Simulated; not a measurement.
## Run report: Al2O3, single-point calculation

System: Al2O3 (R-3, 10 atoms in the cell).
Method: DFT PBE, scalar-relativistic, plane waves, PAW, no spin polarisation.

The structure derives from a Materials Project entry. It belongs to a series of runs on one base structure; here: ecut: 850 eV. Figures and captions count atoms from 1; the log counts them from 0 in places.

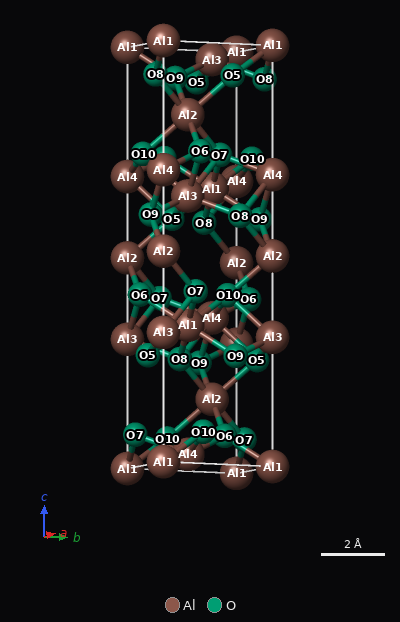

Fig. 1: The structure as given in the input (ball-and-stick view of the cell 3 times as large as that of the calculation, set on its symmetry axes, seen at an oblique angle; atoms are numbered from 1 in the order of the input). An atom can appear more than once, as a periodic image.

## The input
```yaml
crystal:
  lattice:
    - [2.3988000139, 1.3849478338, 4.4627087]
    - [-2.3988000139, 1.3849478338, 4.4627087]
    - [0.0, -2.7698956675, 4.4627087]
  atoms:
    - { symbol: Al, position: [0.0, 0.0, 0.0] }
    - { symbol: Al, position: [0.5, 0.5, 0.5] }
    - { symbol: Al, position: [0.69319815, 0.69319815, 0.69319815] }
    - { symbol: Al, position: [0.30680185, 0.30680185, 0.30680185] }
    - { symbol: O, position: [0.39603771, 0.10797252, 0.72036147] }
    - { symbol: O, position: [0.89202748, 0.27963853, 0.60396229] }
    - { symbol: O, position: [0.27963853, 0.60396229, 0.89202748] }
    - { symbol: O, position: [0.72036147, 0.39603771, 0.10797252] }
    - { symbol: O, position: [0.10797252, 0.72036147, 0.39603771] }
    - { symbol: O, position: [0.60396229, 0.89202748, 0.27963853] }
basis:
  ecutwfc: 850
kpoints:
  mp_grid: { grid: [6, 6, 6] }
hamiltonian:
  xc: pbe
scf:
  occupations: { method: gaussian, width: 0.02 }
output:
  forces: true
  stress: true
  eigenvalues: true
  write_density: true
  write_potential: true
  elf: true
  volumetric_format: npy
```

Command:
```bash
dft run input.yaml --threads 2 --pin off --max-ram 5120MiB --backend cpu --events-out ev --progress --plain --runs-dir out
```

## Log
```
Engine: dft, x86_64-unknown-linux-gnu
Pseudopotentials: kind: paw
Pseudopotential: Al, paw, valence charge 3, recommended cutoff 420 eV (normal), Al.paw
Pseudopotential: O, paw, valence charge 6, recommended cutoff 420 eV (normal), O.paw
Functional definition: PBE
  parameter kappa = 0.804
  parameter beta = 0.06672455060314922
  exchange = pbe_x(kappa = kappa, mu = beta*pi^2/3)
  correlation = pbe_c(beta = beta)
Crystal: 10 atoms, lattice volume = 88.956 Å³
Basis set: ecut = 850 eV, 5043 PW (Γ), exchange–correlation on 100×100×100 points (8 copies of the dense FFT grid, shifted against one another)
Bands: 34, of which v1, the nominal top of the filled ones, is band 24 counted from 1 (23 counted from 0)
Symmetry: 6 space group operations
Space group: R-3 (ITA 148), of the structure as read, at distance tolerance 4.5e-5 Å
k-points: 40 of 216
Non-local potential: Al, projectors of the file, l = 0: 2, l = 1: 2, l = 2: 1
Non-local potential: O, projectors of the file, l = 0: 2, l = 1: 2, l = 2: 1
PAW form: soft (Blöchl's): semilocal exchange-correlation on the pseudo side does not see the compensation charge
PAW one-centre angular grid: Al, 110 points (default); XC on 64 Gauss nodes
PAW one-centre angular grid: O, 110 points (default); XC on 64 Gauss nodes
Initial density: superposition of atomic densities (neutral atoms: chi_scale 0, normalization atom), corrected by the library's trained network
Initial wavefunctions: pseudopotential atomic-orbital guess
Functional: x = pbe(κ = 0.804, μ = 0.2195149727645171), c = pbe(β = 0.06672455060314922)
SCF iter   1: F=—  HF=-5568.930521 eV  |F-HF|=—  |Δ(HF+E_count)|=         —  Δρ=2.24e-3  dr2=2.38e-3  ethr=1.77e-3  ⟨swp⟩=7.8  Hψ=7539  notcnv=0  defer=4
preconditioner: auto → Resta (q_TF=auto, 2.462 Å⁻¹)  ε∞=3.5  [insulator: Δε(μ)=6.065 eV  Ē_g=17.409 eV  σ=0.020 eV  W_gap=1.00  n_scr=20 (ndim 8)  ℏωp=27.3 eV  f_vac=0.004  D(μ)=0.00/eV (n_scr^D=0)  ε∞_Penn≈3.5]
SCF iter   2: F=—  HF=-5568.930903 eV  |F-HF|=—  |Δ(HF+E_count)|=   3.82e-4  Δρ=1.21e-3  dr2=6.76e-4  ethr=4.95e-6  ⟨swp⟩=2.2  Hψ=2823  notcnv=0  defer=147
SCF iter   3: F=—  HF=-5568.931313 eV  |F-HF|=—  |Δ(HF+E_count)|=   4.11e-4  Δρ=1.89e-4  dr2=2.55e-5  ethr=1.41e-6  ⟨swp⟩=2.0  Hψ=2149  notcnv=0  defer=147
SCF iter   4: F=—  HF=-5568.931263 eV  |F-HF|=—  |Δ(HF+E_count)|=   4.97e-5  Δρ=7.25e-5  dr2=4.01e-6  ethr=5.32e-8  ⟨swp⟩=2.0  Hψ=1953  notcnv=0  defer=147
SCF iter   5: F=—  HF=-5568.931265 eV  |F-HF|=—  |Δ(HF+E_count)|=   1.80e-6  Δρ=3.68e-5  dr2=8.44e-7  ethr=8.35e-9  ⟨swp⟩=2.0  Hψ=1935  notcnv=0  defer=147
SCF iter   6: F=-5568.931265 eV  HF=-5568.931265 eV  |F-HF|=4.69e-8  |Δ(HF+E_count)|=   9.07e-8  Δρ=6.40e-6  dr2=2.77e-8  ethr=2.08e-10  ⟨swp⟩=14.2  Hψ=10559  notcnv=0
SCF 1 converged in 6 iterations: F = -5568.931265 eV  dr2 = 2.77e-8
  greatest PAW one-centre occupation: 0.860 electrons in one spin orbital (limit 2), on the O atom at site 9 (counted from 0), in its partial waves of l = 0
SCF converged after 6 iterations
Free energy (F): -5568.931265 eV
Harris-Foulkes:  -5568.931265 eV  (|F-HF|=4.69e-8)
Internal energy: -5568.931265 eV  (E = F + TS)
E sigma→0 (E₀):  -5568.931265 eV
Fermi energy:    10.017172 eV
--- Per-component energies (eV) ---
  E_band       = 33.649362
  E_kinetic    = 1184.126952
  E_local      = -2145.258459  (includes V_loc(G=0)·N_el)
  E_nonlocal   = 325.309677
  E_hartree    = 800.319728
  E_xc         = -613.867945
  E_vxc        = -697.358141  (∫ρ·V_xc dr)
  E_paw        = -2822.191759  (= ΣΔE_a)
  E_vpaw       = -233.810397  (= ΣTr[D̂ρ^β])
  E_aug_tail   = 0.000811  (compensation charges beyond the density's cutoff)
  E_ewald      = -2297.370271
  E_smearing   = -0.000000  (= −TS)
  E_closure    = 0.000000  (closes the sum)
  Σ components = -5568.931265   (vs F -5568.931265, Δ=0.00e0)
--- Forces (eV/Å), atoms counted from 1 ---
  atom   1  Al    -0.00000000     0.00000000     0.00000000
  atom   2  Al     0.00000000     0.00000000     0.00000000
  atom   3  Al    -0.00000000     0.00000000     0.04751804
  atom   4  Al     0.00000000    -0.00000000    -0.04751804
  atom   5  O     -0.02182024    -0.09143232     0.22956807
  atom   6  O      0.06827259    -0.06461304    -0.22956807
  atom   7  O     -0.09009283    -0.02681927    -0.22956807
  atom   8  O      0.09009283     0.02681927     0.22956807
  atom   9  O     -0.06827259     0.06461304     0.22956807
  atom  10  O      0.02182024     0.09143232    -0.22956807
  max |Σ_I F_I| component: 2.78e-17 eV/Å
--- Stress (GPa, compression-positive) ---
        8.096406      -0.000010      -0.000000
        0.000010       8.096406      -0.000000
       -0.000000      -0.000000       7.855470
  P = ⅓ Tr σ = 8.0161 GPa (80.161 kbar)
--- Band table (eV; the first three rows and the last of 40) ---
  k-point 0: bands = ["-12.2177", "-9.8371", "-9.4968", "-9.4968", "-9.4827", "-9.4827", "0.3722", "1.4873", "1.9078", "1.9078", "2.1929", "2.5145", "2.5145", "3.9200", "4.1974", "5.5947", "5.5947", "5.9979", "5.9979", "6.2100", "6.2100", "6.9392", "6.9648", "6.9648", "13.0535", "16.0192", "17.9032", "18.7206", "18.7206", "18.7824", "19.4025", "19.7832", "19.7832", "20.1763"]
  k-point 1: bands = ["-12.0810", "-9.9104", "-9.7067", "-9.6618", "-9.3994", "-9.3546", "0.4546", "1.3055", "1.6968", "1.8611", "2.3571", "2.8503", "2.9570", "4.2632", "4.6203", "5.1997", "5.3851", "5.8248", "5.9312", "6.0316", "6.0888", "6.6496", "6.9181", "6.9657", "13.6600", "16.4343", "17.3731", "18.1999", "18.5034", "18.7769", "19.2906", "19.6411", "20.0262", "20.4196"]
  k-point 2: bands = ["-11.6969", "-10.4082", "-9.8040", "-9.6848", "-9.3990", "-9.3202", "0.6347", "0.9741", "1.8922", "2.0715", "2.4077", "3.3896", "3.8439", "4.4897", "4.6020", "4.7330", "5.2688", "5.3187", "5.6810", "5.9258", "6.1154", "6.3589", "6.8050", "6.8588", "14.9318", "16.7277", "16.9370", "17.3441", "18.1260", "18.6428", "19.0023", "19.3282", "19.7397", "20.1483"]
  k-point 39: bands = ["-11.8176", "-10.4806", "-9.5773", "-9.5773", "-9.4194", "-9.4194", "0.9656", "1.6864", "2.4682", "2.4682", "2.6220", "2.6220", "3.1363", "3.9054", "4.0383", "4.9811", "5.0505", "5.0505", "5.5948", "5.5948", "6.1750", "6.1750", "6.9167", "6.9167", "15.2828", "15.3808", "17.5772", "18.5734", "19.4000", "19.4688", "19.4688", "19.6236", "19.8466", "19.8466"]
```

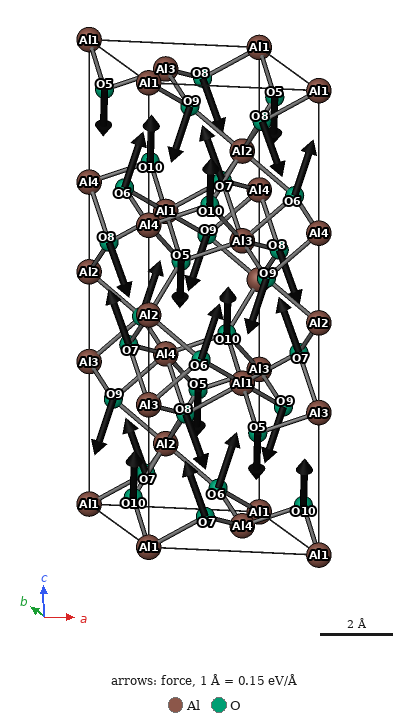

Fig. 2: Forces on the atoms as black arrows (ball-and-stick view of the cell 3 times as large as that of the calculation, set on its symmetry axes, seen slightly off an axis; atoms are numbered from 1 in the order of the input). The largest act on all 6 O atoms (0.25 eV/Å). The geometry is not a stationary point of this energy.

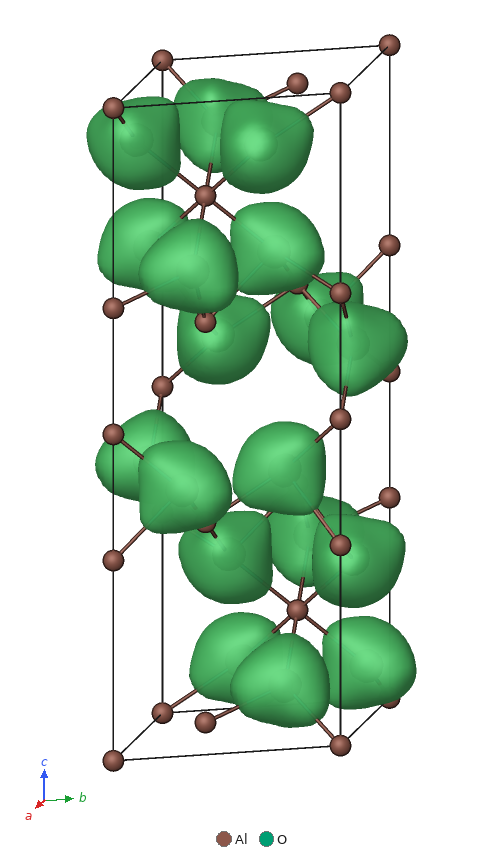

Fig. 3: Isosurface of the electron localisation function at 0.65 (green), seen slightly off an axis. Core shells and regions of very low density are left out. Sticks mark near contacts. The outline is the cell set on symmetry axes. Profiles from the grid: Al–O (1.83 Å): the ELF is about 0.80 at the midpoint. Al–O (1.91 Å): the ELF is about 0.80 at the midpoint. The fields are those of the smooth PAW valence density.

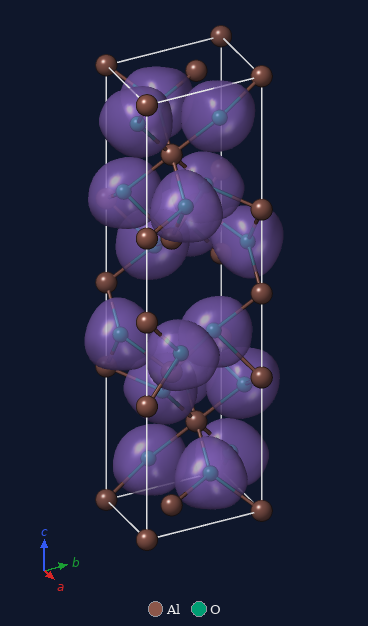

Fig. 4: Isosurface of the valence pseudo-density at 0.3 e/Å³ (purple), seen slightly off an axis. Sticks mark near contacts. The outline is the cell set on symmetry axes. At this value the density breaks into separate islands; it holds about 80 % of the electrons treated as valence. On the grid the lowest density along these lines, outside the cores, is 0.56 e/Å³ (Al–O, 1.83 Å), 0.46 e/Å³ (Al–O, 1.91 Å) and 0.4 e/Å³ (Al–O, 2.00 Å).

## Results in brief

```csv
quantity,value
outcome,converged
space group (tolerance 0.01 Å),R-3 (148)
electrons treated,48
free energy,−5568.9313 eV
Fermi energy,10.017 eV
gap on the k-point mesh,6.07 eV
pressure,8.02 GPa
largest force (length of the vector),0.248 eV/Å
hardware,"2 threads of Intel Xeon @ 2.50GHz (Skylake/Cascade Lake), 189 GiB of memory available, shared host"
wall time,27 s (CPU time 52 s)
peak memory,0.65 GiB
```

## Notes

The cell is under a pressure of 8.0 GPa at this level, so it is not at its equilibrium volume.
